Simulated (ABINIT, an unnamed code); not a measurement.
# Converging GW for BaF2 (Frankdicksonite) in ABINIT

What does each rung of G0W0 on BaF2 (Frankdicksonite) cost, and what does it buy?

Method: LDA and many-body steps on it, plane waves, in ABINIT 10.8.3.

## (1) Starting point

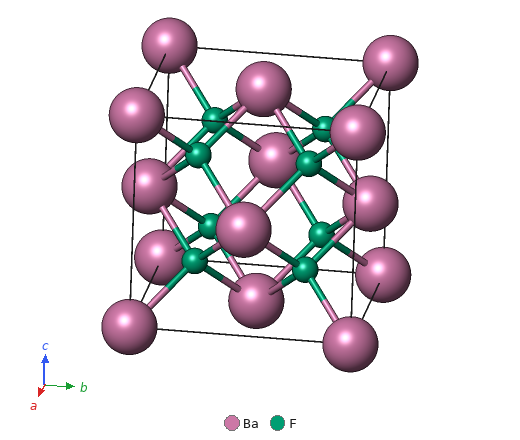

The starting structure, seen slightly off an axis (barium pink, fluorine teal). This picture shows the conventional cell, with its axes. Some periodic images of atoms are drawn too.

The cell and positions come from the Crystallography Open Database and are kept as given unless a step says otherwise. Spin-orbit coupling is left out unless a step names it.

## (2) Empty states on the mesh, 4×4×4 mesh, 155 bands

This step: ABINIT 10.8.3; DFT, LDA, plane waves, norm-conserving pseudopotentials.

The sums over transitions need many empty states on a uniform mesh; this step solves for them.

run.abi reads:

```
acell 3*1.0 Angstrom
rprim 
  0.000000000000 3.100050000000 3.100050000000
  3.100050000000 0.000000000000 3.100050000000
  3.100050000000 3.100050000000 0.000000000000
ntypat 2
znucl 56 9
natom 3
typat 1 2 2
xred 
  0.000000000000 0.000000000000 0.000000000000
  0.250000000000 0.250000000000 0.250000000000
  0.750000000000 0.750000000000 0.750000000000
pp_dirpath "pseudos"
pseudos "Ba.upf, F.upf"
ecut 36
ngkpt 4 4 4
nshiftk 1
shiftk 0 0 0
kptopt 1
chksymbreak 0
irdden 1
istwfk *1
nband 155
prtvol 0
optdriver 6
gwr_task "HDIAGO"
paral_kgb 0
occopt 1
indata_prefix "in"
outdata_prefix "out"
tmpdata_prefix "tmp"
```

On the command line:

```sh
> OMP_NUM_THREADS=1 mpirun -n 4 abinit run.abi > log
```

Log:

```text
.Version 10.8.3 of ABINIT. v10.8.2 released Aug 2026.

 Symmetries : space group Fm -3 m (#225); Bravais cF (face-center cubic)
[... echo of the input left out ...]
== DATASET  1 ==================================================================
-   mpi_nproc: 4, omp_nthreads: 1 (-1 if OMP is not activated)

--- !DatasetInfo
iteration_state: {dtset: 1, }
dimensions: {natom: 3, nkpt: 8, mband: 155, nsppol: 1, nspinor: 1, nspden: 1, mpw: 4184, }
cutoff_energies: {ecut:  36.0, pawecutdg:  -1.0, }
[...]
Indirect band gap semiconductor
 Fundamental gap:     6.433 (eV)
   VBM:     0.362 (eV) at k: [-2.5000E-01,  2.5000E-01,  0.0000E+00]
   CBM:     6.795 (eV) at k: [ 0.0000E+00,  0.0000E+00,  0.0000E+00]
 Direct gap:         6.526 (eV) at k: [ 0.0000E+00,  0.0000E+00,  0.0000E+00]

== END DATASET(S) ==============================================================
================================================================================

 -outvars: echo values of variables after computation  --------
           etotal      0.0000000000E+00
            nband         155
             nkpt           8
          spgroup         225
 [... the other variables as echoed above ...]

 Calculation completed.
```

Run time: 85 s. Hardware: 4 MPI ranks of Arm Neoverse V2, shared host; peak memory 3.9 GiB; 5.7 min of CPU time.

Numbers from this step:

| Item | Value |
| --- | --- |
| gap | 6.433 eV |
| k of the valence top | -0.25, 0.25, 0 |
| k of the conduction bottom | 0, 0, 0 |
| least direct gap | 6.526 eV |
| k points computed | 8 |
| lowest point of the top converged band, above the valence top | 94.5661 eV |

On this mesh the gap is 6.433 eV.

The density comes from a self-consistent run that is not shown.

## (3) Screening, 4×4×4 mesh, 28 bands, screening to 62.6 eV

The RPA dielectric matrix is built and inverted for each q.

This step: RPA screening on LDA, plane waves, norm-conserving pseudopotentials.

run.abi, as its differences from that of step 2:

```diff
@@ -21,10 +21,11 @@
 chksymbreak 0
-irdden 1
 istwfk *1
-nband 155
-prtvol 0
-optdriver 6
-gwr_task "HDIAGO"
-paral_kgb 0
 occopt 1
+irdwfk 1
+optdriver 3
+nband 28
+ecuteps 2.3
+inclvkb 2
+awtr 1
+symchi 1
 indata_prefix "in"
```

Log:

```text
.Version 10.8.3 of ABINIT. v10.8.2 released Aug 2026.

 Symmetries : space group Fm -3 m (#225); Bravais cF (face-center cubic)
[... echo of the input left out ...]
== DATASET  1 ==================================================================
-   mpi_nproc: 4, omp_nthreads: 1 (-1 if OMP is not activated)

--- !DatasetInfo
iteration_state: {dtset: 1, }
dimensions: {natom: 3, nkpt: 8, mband: 28, nsppol: 1, nspinor: 1, nspden: 1, mpw: 4184, }
cutoff_energies: {ecut:  36.0, pawecutdg:  -1.0, }
electrons: {nelect:   2.40000000E+01, charge:   0.00000000E+00, occopt:   1.00000000E+00, tsmear:   1.00000000E-02, }

 SCREENING: Calculation of the susceptibility and dielectric matrices

 Based on a program developped by R.W. Godby, V. Olevano, G. Onida, and L. Reining.
 Incorporated in ABINIT by V. Olevano, G.-M. Rignanese, and M. Torrent.
.Using double precision arithmetic ; gwpc =  8

[... cell and pseudopotentials left out ...]
--------------------------------------------------------------------------------

 ==== K-mesh for the wavefunctions ====
 Number of points in the irreducible wedge :     8
[... list of points left out ...]
 Together with 48 symmetry operations and time-reversal symmetry
 yields    64 points in the full Brillouin Zone.

 ==== Q-mesh for the screening function ====
 Number of points in the irreducible wedge :     8
[... list of points left out ...]
 Together with 48 symmetry operations and time-reversal symmetry
 yields    64 points in the full Brillouin Zone.

 setmesh: FFT mesh size selected  =    27x   27x   27
          total number of points  =        19683

 vcoul_init : cutoff-mode = AUXILIARY_FUNCTION
 q-points for optical limit:   1
     1)      0.000010    0.000020    0.000030

- screening: taking advantage of time-reversal symmetry
- Maximum band index for partially occupied states nbvw = 12
- Remaining bands to be divided among processors   nbcw = 16
- Number of bands treated by each node ~4

 Number of electrons calculated from density =   24.0000; Expected =   24.0000
 average of density, n =  0.059687
 r_s =    1.5874
 omega_plasma =   23.5665 [eV]

 calculating chi0 at frequencies [eV] :
  1    0.000000E+00    0.000000E+00
  2    0.000000E+00    2.356649E+01

--------------------------------------------------------------------------------
  q-point number  1        q = ( 0.000000, 0.000000, 0.000000) [r.l.u.]
--------------------------------------------------------------------------------
[... chi0 elements left out ...]
 For q-point:  0.000010 0.000020 0.000030
  dielectric constant =   2.2499
  dielectric constant without local fields =   2.4734

  Average fulfillment of the sum rule on Im[epsilon] for q-point    1 :     23.80  [%]
[... wings left out ...]
  q-point number  2        q = ( 0.250000, 0.000000, 0.000000) [r.l.u.]
--------------------------------------------------------------------------------
[... chi0 elements left out ...]
  Average fulfillment of the sum rule on Im[epsilon] for q-point    2 :     44.72  [%]

 [... 6 further q-points ...]
```

It took 4.5 s on 4 MPI ranks; peak memory 0.55 GiB.

Numbers from this step:

```yaml
eps_infinity_with_local_fields_on_this_mesh_along_the_program_s_q_direction: 2.250
the_same_without_local_fields: 2.473
plasma_frequency: 23.57 eV
plane_waves_in_the_screening_matrix: 59
```

Local fields lower ε∞ by 9 %.

## (4) 28 bands, 62.6 eV

The self-energy is evaluated for the states that the input lists, and the levels follow from it, in one-shot runs by the linearised quasiparticle equation.

This step: G0W0 on LDA, plane waves, norm-conserving pseudopotentials.

run.abi, as its differences from that of step 3:

```diff
@@ -24,8 +24,17 @@
 irdwfk 1
-optdriver 3
+optdriver 4
 nband 28
+gwcalctyp 0
+ecutsigx 36
+symsigma 1
+nkptgw 2
+kptgw 
+  -0.2500000000 0.2500000000 0.0000000000
+  0.0000000000 0.0000000000 0.0000000000
+bdgw 
+  11 14
+  10 15
 ecuteps 2.3
-inclvkb 2
-awtr 1
-symchi 1
+irdscr 1
+ppmodel 1
 indata_prefix "in"
```

Log:

```text
.Version 10.8.3 of ABINIT. v10.8.2 released Aug 2026.

 Symmetries : space group Fm -3 m (#225); Bravais cF (face-center cubic)
[... echo of the input left out ...]
== DATASET  1 ==================================================================
-   mpi_nproc: 4, omp_nthreads: 1 (-1 if OMP is not activated)

--- !DatasetInfo
iteration_state: {dtset: 1, }
dimensions: {natom: 3, nkpt: 8, mband: 28, nsppol: 1, nspinor: 1, nspden: 1, mpw: 4184, }
cutoff_energies: {ecut:  36.0, pawecutdg:  -1.0, }
electrons: {nelect:   2.40000000E+01, charge:   0.00000000E+00, occopt:   1.00000000E+00, tsmear:   1.00000000E-02, }

 SIGMA: Calculation of the GW corrections

 Based on a program developped by R.W. Godby, V. Olevano, G. Onida, and L. Reining.
 Incorporated in ABINIT by V. Olevano, G.-M. Rignanese, and M. Torrent.
.Using double precision arithmetic ; gwpc =  8

[... cell and pseudopotentials left out ...]
--------------------------------------------------------------------------------

 ==== K-mesh for the wavefunctions ====
 Number of points in the irreducible wedge :     8
[... list of points left out ...]
 Together with 48 symmetry operations and time-reversal symmetry
 yields    64 points in the full Brillouin Zone.

 ==== Q-mesh for screening function ====
 Number of points in the irreducible wedge :     8
[... list of points left out ...]
 Together with 48 symmetry operations and time-reversal symmetry
 yields    64 points in the full Brillouin Zone.

 vcoul_init : cutoff-mode = AUXILIARY_FUNCTION
 q-points for optical limit:   1
     1)      0.000010    0.000020    0.000030
 setmesh: FFT mesh size selected  =    45x   45x   45
          total number of points  =        91125

 Number of electrons calculated from density =   24.0000; Expected =   24.0000
 average of density, n =  0.059687
 r_s =    1.5874
 omega_plasma =   23.5665 [eV]

 === KS Band Gaps ===
  >>>> For spin  1
   Minimum direct gap =   6.5262 [eV], located at k-point      :   0.0000  0.0000  0.0000
   Fundamental gap    =   6.4328 [eV], Top of valence bands at :  -0.2500  0.2500  0.0000
                                       Bottom of conduction at :   0.0000  0.0000  0.0000
 SIGMA fundamental parameters:
 PLASMON POLE MODEL  1
 number of plane-waves for SigmaX                 4111
 number of plane-waves for SigmaC and W             59
 number of plane-waves for wavefunctions          4111
 number of bands                                    28
 number of independent spin polarizations            1
 number of spinorial components                      1
 number of k-points in IBZ                           8
 number of q-points in IBZ                           8
 number of symmetry operations                      48
 number of k-points in BZ                           64
 number of q-points in BZ                           64
 number of frequencies for dSigma/dE                 9
 frequency step for dSigma/dE [eV]                0.25
 number of omega for Sigma on real axis              0
 max omega for Sigma on real axis  [eV]           0.00
 zcut for avoiding poles [eV]                     0.10

 EPSILON^-1 parameters (SCR file):
 dimension of the eps^-1 matrix on file             59
 dimension of the eps^-1 matrix used                59
 number of plane-waves for wavefunctions          4111
 number of bands                                    28
 number of q-points in IBZ                           8
 number of frequencies                               2
 number of real frequencies                          1
 number of imag frequencies                          1

 matrix elements of self-energy operator (all in [eV])

 Perturbative Calculation

--- !SelfEnergy_ee
iteration_state: {dtset: 1, }
kpoint     : [  -0.250,    0.250,    0.000, ]
spin       : 1
KS_gap     :    7.952
QP_gap     :   12.066
Delta_QP_KS:    4.114
data: !SigmaeeData |
     Band     E0 <VxcDFT>   SigX SigC(E0)      Z dSigC/dE  Sig(E)    E-E0       E
       11   0.027 -20.900 -28.314   4.827   0.798  -0.253 -22.965  -2.066  -2.039
       12   0.362 -21.879 -29.440   4.973   0.796  -0.257 -23.939  -2.060  -1.698
       13   8.314  -9.179  -4.586  -2.272   0.885  -0.130  -7.125   2.054  10.368
       14   9.478 -10.695  -5.439  -2.277   0.881  -0.135  -8.070   2.626  12.103

--- !SelfEnergy_ee
iteration_state: {dtset: 1, }
kpoint     : [   0.000,    0.000,    0.000, ]
spin       : 1
KS_gap     :    6.526
QP_gap     :   10.396
Delta_QP_KS:    3.870
data: !SigmaeeData |
     Band     E0 <VxcDFT>   SigX SigC(E0)      Z dSigC/dE  Sig(E)    E-E0       E
       10   0.269 -21.697 -29.313   4.995   0.795  -0.259 -23.780  -2.083  -1.814
       11   0.269 -21.697 -29.313   4.995   0.795  -0.259 -23.780  -2.083  -1.814
       12   0.269 -21.697 -29.313   4.995   0.795  -0.259 -23.780  -2.083  -1.814
       13   6.795  -8.260  -3.797  -2.461   0.893  -0.120  -6.473   1.787   8.582
       14   9.513 -10.139  -4.705  -2.323   0.886  -0.129  -7.383   2.756  12.269
       15   9.513 -10.139  -4.705  -2.323   0.886  -0.129  -7.383   2.756  12.269

== END DATASET(S) ==============================================================
================================================================================

 -outvars: echo values of variables after computation  --------
           etotal      0.0000000000E+00
            nband          28
             nkpt           8
          spgroup         225
 [... the other variables as echoed above ...]

 Calculation completed.
```

The job ended after 3.1 s (4 MPI ranks; peak memory 0.45 GiB; 12 s of CPU time).

This step gave:

```yaml
g0w0_gap_on_the_points_computed: 10.28 eV
starting_gap_on_the_mesh: 6.433 eV
k_of_the_valence_top: -0.25, 0.25, 0
k_of_the_conduction_bottom: 0, 0, 0
z_at_the_valence_top: 0.796
z_at_the_conduction_bottom: 0.893
least_direct_g0w0_gap_on_the_computed_points: 10.40 eV
```

The gap on the mesh goes from 6.43 eV to 10.28 eV, a correction of +3.85 eV.

## (5) Screening, 4×4×4 mesh, 67 bands, screening to 114.3 eV

This step: RPA screening on LDA, plane waves, norm-conserving pseudopotentials.

run.abi, as its differences from that of step 4:

```diff
@@ -24,17 +24,8 @@
 irdwfk 1
-optdriver 4
-nband 28
-gwcalctyp 0
-ecutsigx 36
-symsigma 1
-nkptgw 2
-kptgw 
-  -0.2500000000 0.2500000000 0.0000000000
-  0.0000000000 0.0000000000 0.0000000000
-bdgw 
-  11 14
-  10 15
-ecuteps 2.3
-irdscr 1
-ppmodel 1
+optdriver 3
+nband 67
+ecuteps 4.2
+inclvkb 2
+awtr 1
+symchi 1
 indata_prefix "in"
```

Log:

```text
.Version 10.8.3 of ABINIT. v10.8.2 released Aug 2026.

 Symmetries : space group Fm -3 m (#225); Bravais cF (face-center cubic)
[... echo of the input left out ...]
== DATASET  1 ==================================================================
-   mpi_nproc: 4, omp_nthreads: 1 (-1 if OMP is not activated)

--- !DatasetInfo
iteration_state: {dtset: 1, }
dimensions: {natom: 3, nkpt: 8, mband: 67, nsppol: 1, nspinor: 1, nspden: 1, mpw: 4184, }
cutoff_energies: {ecut:  36.0, pawecutdg:  -1.0, }
electrons: {nelect:   2.40000000E+01, charge:   0.00000000E+00, occopt:   1.00000000E+00, tsmear:   1.00000000E-02, }

 SCREENING: Calculation of the susceptibility and dielectric matrices

 Based on a program developped by R.W. Godby, V. Olevano, G. Onida, and L. Reining.
 Incorporated in ABINIT by V. Olevano, G.-M. Rignanese, and M. Torrent.
.Using double precision arithmetic ; gwpc =  8

[... cell and pseudopotentials left out ...]
--------------------------------------------------------------------------------

 ==== K-mesh for the wavefunctions ====
 Number of points in the irreducible wedge :     8
[... list of points left out ...]
 Together with 48 symmetry operations and time-reversal symmetry
 yields    64 points in the full Brillouin Zone.

 ==== Q-mesh for the screening function ====
 Number of points in the irreducible wedge :     8
[... list of points left out ...]
 Together with 48 symmetry operations and time-reversal symmetry
 yields    64 points in the full Brillouin Zone.

 setmesh: FFT mesh size selected  =    30x   30x   30
          total number of points  =        27000

 vcoul_init : cutoff-mode = AUXILIARY_FUNCTION
 q-points for optical limit:   1
     1)      0.000010    0.000020    0.000030

- screening: taking advantage of time-reversal symmetry
- Maximum band index for partially occupied states nbvw = 12
- Remaining bands to be divided among processors   nbcw = 55
- Number of bands treated by each node ~13

 Number of electrons calculated from density =   24.0000; Expected =   24.0000
 average of density, n =  0.059687
 r_s =    1.5874
 omega_plasma =   23.5665 [eV]

 calculating chi0 at frequencies [eV] :
  1    0.000000E+00    0.000000E+00
  2    0.000000E+00    2.356649E+01

--------------------------------------------------------------------------------
  q-point number  1        q = ( 0.000000, 0.000000, 0.000000) [r.l.u.]
--------------------------------------------------------------------------------
[... chi0 elements left out ...]
 For q-point:  0.000010 0.000020 0.000030
  dielectric constant =   2.3053
  dielectric constant without local fields =   2.5649

  Average fulfillment of the sum rule on Im[epsilon] for q-point    1 :     52.78  [%]
[... wings left out ...]
  q-point number  2        q = ( 0.250000, 0.000000, 0.000000) [r.l.u.]
--------------------------------------------------------------------------------
[... chi0 elements left out ...]
  Average fulfillment of the sum rule on Im[epsilon] for q-point    2 :     67.39  [%]

 [... 6 further q-points ...]
```

It took 14 s on 4 MPI ranks; peak memory 0.78 GiB.

Numbers from this step:

```
ε∞ with local fields, on this mesh, along the program's q direction : 2.305
the same without local fields                                       : 2.565
plasma frequency                                                    : 23.57 eV
plane waves in the screening matrix                                 : 169
```

(Continued in part 2 of 2.)

[Paths, hosts, dates, memory and timing lines, banners, echoed tables and standing remarks are left out of the program output.]

[Logs are printed without paths, hosts, clocks, repeated set-up lines and the standing remarks that a program may print on its own settings, such as how far it seeks lower states.]

[Runs of the session that timed out or met a known fault of the program may be left out.]

[Hosts, paths, dates, database ids (printed as entryN), source tags and the programs' standing remarks are cut or masked in the printed files.]

[G0W0 gaps are taken among the corrected bands and points alone; a level outside them can change the order at an edge.]

[Where the unnamed code stands beside ABINIT at settings called matched, ABINIT's density can come from a denser mesh and the files from another edition; pairs whose starting gaps differed by over 0.03 eV were left out, so agreement reads better than it is.]
